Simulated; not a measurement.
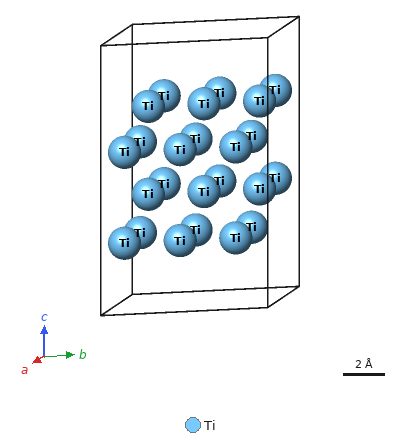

Figure 1. The input geometry (spheres-only view of the 2 × 3 repeat of the cell, with the vacuum cut short, seen slightly off an axis). An atom can appear more than once, as a periodic image.

## Ti: single-point calculation

System: Ti (slab, 4 atoms in the cell).
Method: DFT LDA, scalar-relativistic, plane waves, PAW, PAW set soft_1, no spin polarisation.

The structure derives from an entry of the Crystallography Open Database. Figures and captions count atoms from 1; the log counts them from 0 in places.

## Input file
```yaml
crystal:
  lattice:
    - [2.8641158409, 0.0, 0.0]
    - [-1.4320579204, 2.4803970776, 0.0]
    - [0.0, 0.0, 22.2412394081]
  atoms:
    - { symbol: Ti, position: [0.6666666667, 0.3333333333, 0.1798460925] }
    - { symbol: Ti, position: [0.3333333333, 0.6666666667, 0.2818047755] }
    - { symbol: Ti, position: [0.6666666667, 0.3333333333, 0.3878689317] }
    - { symbol: Ti, position: [0.3333333333, 0.6666666667, 0.482942484] }
basis:
  ecutwfc: 420
kpoints:
  mp_grid: { grid: [9, 9, 1] }
hamiltonian:
  xc: lda
  pseudopotentials: { kind: paw, paw: { folder: soft_1 } }
scf:
  occupations: { method: gaussian, width: 0.1 }
output:
  forces: true
  eigenvalues: true
efield:
  axis: 3
  dipole_correction: true
  ramp_width: 0.04
```

Launched with:
```bash
dft run input.yaml --threads 1 --pin off --max-ram 3072MiB --backend cpu --events-out ev --progress --plain --runs-dir out
```

## Output
```
Warning: [file] the record states the generating functional pbe (its physics header spells it `PBE`), which answers neither for hamiltonian.xc's functional nor for the lda family's — results may be inconsistent (PPs are generated against a specific XC)
Engine: dft, x86_64-unknown-linux-gnu
Pseudopotentials: kind: paw
Pseudopotential: Ti, paw, valence charge 12, recommended cutoff 420 eV (normal), [file]
Functional definition: SPW92
  exchange = slater_x
  correlation = pw_c
Crystal: 4 atoms, lattice volume = 158.005 Å³
Basis set: ecut = 420 eV, 3099 PW (Γ)
Bands: 29, of which v1, the nominal top of the filled ones, is band 24 counted from 1 (23 counted from 0)
Symmetry: 6 space group operations
Space group: P3m1 (ITA 156), of the structure as read, at distance tolerance 5.4e-5 Å
k-points: 12 of 81 (time reversal used)
Non-local potential: Ti, projectors of the file, l = 0: 3, l = 1: 2, l = 2: 3, l = 3: 1
PAW form: soft (Blöchl's): semilocal exchange-correlation on the pseudo side does not see the compensation charge
PAW frozen core: Ti, regenerated for the run's functional, and the local potential with it (the file was generated under x = pbe(κ = 0.804, μ = 0.2195149727645171), c = pbe(β = 0.06672455060314922))
PAW one-centre angular grid: Ti, 590 points (default); XC on 64 Gauss nodes
Initial density: superposition of atomic densities (neutral atoms: chi_scale 0, normalization atom)
Initial wavefunctions: pseudopotential atomic-orbital guess
Functional: x = slater, c = lda
SCF iter   1: F=—  HF=-9803.285760 eV  |F-HF|=—  |Δ(HF+E_count)|=         —  Δρ=6.60e-2  dr2=8.04e1  ethr=3.10e-3  p=0.000 e·Å  D=1.95e-7 V/Å  ΔV_dip=-0.00 eV  dr2_dipole=1.05e0  V_vac-E_F(+/−)=8.70/8.70 eV  ⟨swp⟩=10.6  Hψ=1963  notcnv=0
efield: sawtooth ramp at fractional position 0.8114 (placed from the atoms, in the widest stretch of the axis that holds none; the zero of the levels goes with the place), width 0.0400; the density the first Hamiltonian is built on has a dipole p = 0.000 e·Å; the dipole correction subtracts the counter field D = 1.95e-7 V/Å, which shifts the + side's vacuum level by -0.00 eV against the − side's; the planar-averaged density in the ramp window peaks in size at 2.1e-6 e/Å³
preconditioner: auto → LDOS  [metal: Δε(μ)=0.020 eV  Ē_g=2.812 eV  σ=0.100 eV  W_gap=0.11  n_scr=14 (ndim 8)  ℏωp=11.8 eV  f_vac=0.498  D(μ)=6.40/eV (n_scr^D=60)  β→1.0]
SCF iter   2: F=—  HF=-9802.876870 eV  |F-HF|=—  |Δ(HF+E_count)|=   4.09e-1  Δρ=5.77e-2  dr2=7.02e1  ethr=3.10e-3  p=-0.028 e·Å  D=-3.17e-2 V/Å  ΔV_dip=0.71 eV  dr2_dipole=4.06e0  V_vac-E_F(+/−)=2.12/1.42 eV  ⟨swp⟩=6.0  Hψ=1148  notcnv=0  defer=2
SCF iter   3: F=—  HF=-9799.225245 eV  |F-HF|=—  |Δ(HF+E_count)|=    3.65e0  Δρ=1.29e-2  dr2=1.88e0  ethr=3.10e-3  p=-0.002 e·Å  D=-2.08e-3 V/Å  ΔV_dip=0.05 eV  dr2_dipole=3.88e-1  V_vac-E_F(+/−)=4.87/4.82 eV  ⟨swp⟩=4.9  Hψ=931  notcnv=0  defer=2
SCF iter   4: F=—  HF=-9799.197301 eV  |F-HF|=—  |Δ(HF+E_count)|=   2.79e-2  Δρ=3.35e-3  dr2=9.64e-2  ethr=3.10e-3  p=0.004 e·Å  D=5.04e-3 V/Å  ΔV_dip=-0.11 eV  dr2_dipole=1.95e-2  V_vac-E_F(+/−)=5.00/5.12 eV  ⟨swp⟩=2.0  Hψ=455  notcnv=0  defer=1
SCF iter   5: F=—  HF=-9799.194915 eV  |F-HF|=—  |Δ(HF+E_count)|=   2.39e-3  Δρ=1.90e-3  dr2=1.19e-2  ethr=2.01e-4  p=0.003 e·Å  D=3.66e-3 V/Å  ΔV_dip=-0.08 eV  dr2_dipole=5.95e-4  V_vac-E_F(+/−)=4.79/4.88 eV  ⟨swp⟩=2.0  Hψ=436  notcnv=0  defer=1
SCF iter   6: F=—  HF=-9799.193900 eV  |F-HF|=—  |Δ(HF+E_count)|=   1.01e-3  Δρ=8.56e-4  dr2=4.23e-3  ethr=2.47e-5  p=0.003 e·Å  D=3.66e-3 V/Å  ΔV_dip=-0.08 eV  dr2_dipole=1.42e-3  V_vac-E_F(+/−)=4.75/4.83 eV  ⟨swp⟩=2.7  Hψ=582  notcnv=0  defer=1
SCF iter   7: F=—  HF=-9799.193883 eV  |F-HF|=—  |Δ(HF+E_count)|=   1.75e-5  Δρ=3.35e-4  dr2=1.66e-3  ethr=8.82e-6  p=0.003 e·Å  D=3.80e-3 V/Å  ΔV_dip=-0.08 eV  dr2_dipole=8.07e-4  V_vac-E_F(+/−)=4.70/4.78 eV  ⟨swp⟩=1.7  Hψ=362  notcnv=0  defer=1
SCF iter   8: F=—  HF=-9799.193889 eV  |F-HF|=—  |Δ(HF+E_count)|=   6.00e-6  Δρ=1.39e-4  dr2=1.74e-4  ethr=3.46e-6  p=0.004 e·Å  D=4.10e-3 V/Å  ΔV_dip=-0.09 eV  dr2_dipole=4.19e-5  V_vac-E_F(+/−)=4.66/4.76 eV  ⟨swp⟩=1.6  Hψ=366  notcnv=0  defer=1
SCF iter   9: F=—  HF=-9799.193889 eV  |F-HF|=—  |Δ(HF+E_count)|=   6.30e-7  Δρ=5.44e-5  dr2=2.26e-5  ethr=3.62e-7  p=0.004 e·Å  D=4.20e-3 V/Å  ΔV_dip=-0.09 eV  dr2_dipole=3.90e-6  V_vac-E_F(+/−)=4.66/4.75 eV  ⟨swp⟩=1.9  Hψ=398  notcnv=0  defer=1
SCF iter  10: F=—  HF=-9799.193886 eV  |F-HF|=—  |Δ(HF+E_count)|=   3.06e-6  Δρ=2.07e-5  dr2=3.44e-6  ethr=4.70e-8  p=0.004 e·Å  D=4.20e-3 V/Å  ΔV_dip=-0.09 eV  dr2_dipole=1.25e-6  V_vac-E_F(+/−)=4.66/4.75 eV  ⟨swp⟩=2.0  Hψ=384  notcnv=0  defer=1
SCF iter  11: F=—  HF=-9799.193887 eV  |F-HF|=—  |Δ(HF+E_count)|=   1.94e-7  Δρ=5.16e-6  dr2=1.12e-7  ethr=7.17e-9  p=0.004 e·Å  D=4.18e-3 V/Å  ΔV_dip=-0.09 eV  dr2_dipole=4.68e-8  V_vac-E_F(+/−)=4.66/4.75 eV  ⟨swp⟩=2.1  Hψ=394  notcnv=0  defer=1
SCF iter  12: F=-9799.193887 eV  HF=-9799.193887 eV  |F-HF|=1.19e-8  |Δ(HF+E_count)|=   3.45e-8  Δρ=2.47e-6  dr2=2.41e-8  ethr=2.08e-10  p=0.004 e·Å  D=4.18e-3 V/Å  ΔV_dip=-0.09 eV  dr2_dipole=2.20e-10  V_vac-E_F(+/−)=4.66/4.75 eV  ⟨swp⟩=10.8  Hψ=1612  notcnv=0
SCF 1 converged in 12 iterations: F = -9799.193887 eV  dr2 = 2.41e-8
  greatest PAW one-centre occupation: 0.998 electrons in one spin orbital (limit 2), on the Ti atom at site 3 (counted from 0), in its partial waves of l = 0
```

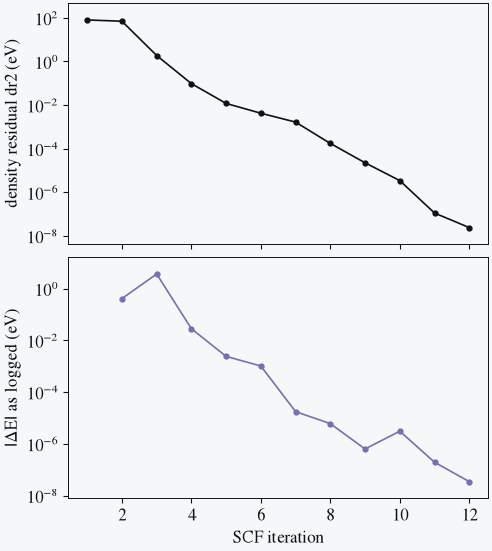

Figure 2. Convergence of the self-consistent field: density residual dr2 and size of the energy change against the SCF iteration. The residual falls at every step.

```
SCF converged after 12 iterations
Free energy (F): -9799.193887 eV
Harris-Foulkes:  -9799.193887 eV  (|F-HF|=1.19e-8)
Internal energy: -9799.148810 eV  (E = F + TS)
E sigma→0 (E₀):  -9799.171348 eV
Entropy (-TS):   -0.045076 eV (-11.269 meV/atom)
Fermi energy:    3.168549 eV
Dipole field:    D = 0.004156 V/Å  (p = 0.003629 e·Å, saw-weighted, corrected)
Work function:   Φ+ = 4.6572 eV   Φ− = 4.7497 eV
Levels:          The Fermi level and band energies are counted from a zero that moves with the ramp; work functions are not
--- Per-component energies (eV) ---
  E_band       = -1104.568439
  E_kinetic    = 1129.166099
  E_local      = -42816.811306  (includes V_loc(G=0)·N_el)
  E_nonlocal   = 261.290280
  E_hartree    = 20801.813006
  E_xc         = -459.584124
  E_vxc        = -578.945761  (∫ρ·V_xc dr)
  E_paw        = -3977.279366  (= ΣΔE_a)
  E_vpaw       = -702.901816  (= ΣTr[D̂ρ^β])
  E_aug_tail   = -0.000321  (compensation charges beyond the density's cutoff)
  E_efield     = 0.000008  (sawtooth field / dipole correction)
  E_vefield    = -0.007621  (∫n·V_field dr)
  E_ewald      = 15260.953111
  E_core_change = 1.303803  (= ΣΔE_core)
  E_smearing   = -0.045076  (= −TS)
  E_closure    = 0.000000  (closes the sum)
  Σ components = -9799.193887   (vs F -9799.193887, Δ=0.00e0)
--- Forces (eV/Å), atoms counted from 1 ---
  atom   1  Ti     0.00000000    -0.00000000     0.60222679
  atom   2  Ti     0.00000000     0.00000000    -0.53228763
  atom   3  Ti     0.00000000    -0.00000000    -0.11484793
  atom   4  Ti    -0.00000000     0.00000000     0.04499232
  max |Σ_I F_I| component: 8.35e-5 eV/Å
--- Band table (eV; the first three rows and the last of 12) ---
  k-point 0: bands = ["-53.0882", "-53.0343", "-52.8376", "-52.7329", "-29.9330", "-29.8254", "-29.3968", "-29.2872", "-29.2872", "-29.2354", "-29.2354", "-29.0918", "-29.0635", "-29.0635", "-28.9839", "-28.9839", "-2.6585", "-1.6895", "-0.5072", "0.2036", "2.8303", "3.0878", "3.6885", "3.7038", "3.7899", "3.7899", "3.8884", "3.8884", "3.9841"]
  k-point 1: bands = ["-53.0754", "-53.0200", "-52.8258", "-52.7241", "-29.9069", "-29.8130", "-29.4317", "-29.3523", "-29.3047", "-29.2997", "-29.2547", "-29.1404", "-29.0803", "-29.0769", "-29.0450", "-28.9966", "-2.2994", "-1.3449", "-0.1768", "0.5159", "2.7097", "3.0251", "3.2798", "3.4616", "3.6105", "3.7602", "3.9674", "3.9964", "4.1061"]
  k-point 2: bands = ["-53.0429", "-52.9835", "-52.7955", "-52.7023", "-29.8430", "-29.7886", "-29.5774", "-29.5354", "-29.3862", "-29.3488", "-29.3031", "-29.2910", "-29.1738", "-29.1220", "-29.0903", "-29.0292", "-1.3351", "-0.4672", "0.5993", "1.2074", "2.2765", "2.5879", "2.6891", "3.0649", "3.2067", "3.5467", "3.8669", "4.0541", "4.2528"]
  k-point 11: bands = ["-52.9640", "-52.8938", "-52.7190", "-52.6531", "-29.7630", "-29.7606", "-29.7269", "-29.7156", "-29.6997", "-29.6996", "-29.4803", "-29.4250", "-29.3677", "-29.3505", "-29.2013", "-29.1627", "1.3815", "1.6794", "1.8245", "1.9043", "1.9433", "2.3377", "2.4178", "3.1228", "3.1344", "3.2380", "3.2860", "3.4150", "3.4392"]
```

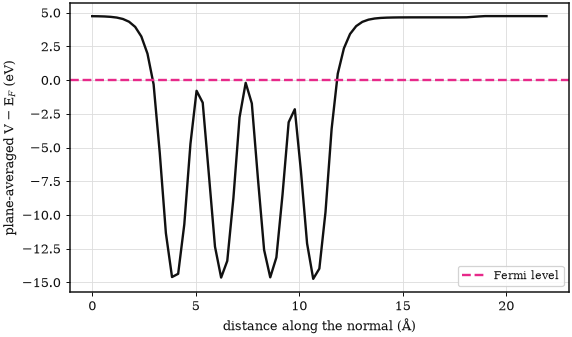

Figure 3. Plane average of the electrostatic potential energy of an electron across the cell, from the Fermi level. The vacuum level lies 4.66 eV above the Fermi level on the upper side and 4.75 eV on the lower.

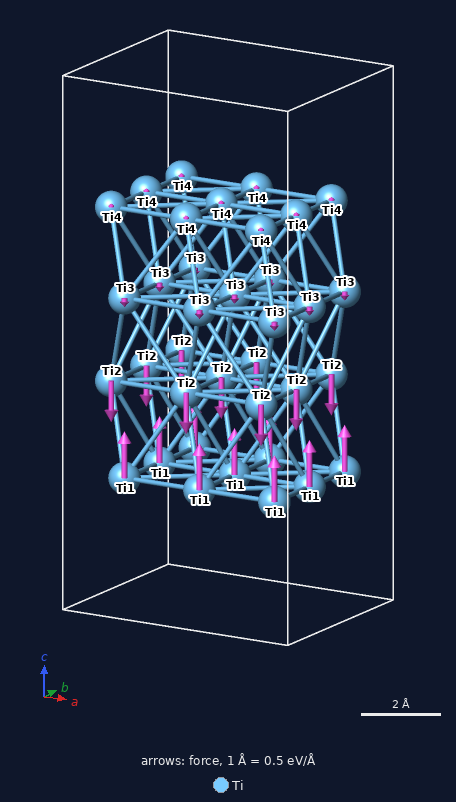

Figure 4. Forces on the atoms as pink arrows (ball-and-stick view of the 3 × 3 repeat of the cell, with the vacuum cut short, seen slightly off an axis; atoms are numbered from 1 in the order of the input). The largest act on Ti1 (0.60 eV/Å); Ti2 (0.53 eV/Å). The geometry is not a stationary point of this energy.

## Summary

```csv
quantity,value
outcome,converged
electrons treated,48
free energy,−9799.1939 eV
"work function, top face",4.66 eV
"work function, bottom face",4.75 eV
Fermi energy,3.169 eV
gap on the k-point mesh,none (metallic)
work function (upper face),4.66 eV
largest force (length of the vector),0.602 eV/Å
hardware,"1 thread of Intel Xeon (Sapphire Rapids), 16 GiB of memory available, shared host"
wall time,6.1 s
peak memory,0.36 GiB
```

## Remarks

Warnings of the run: the PAW datasets were made with another functional.
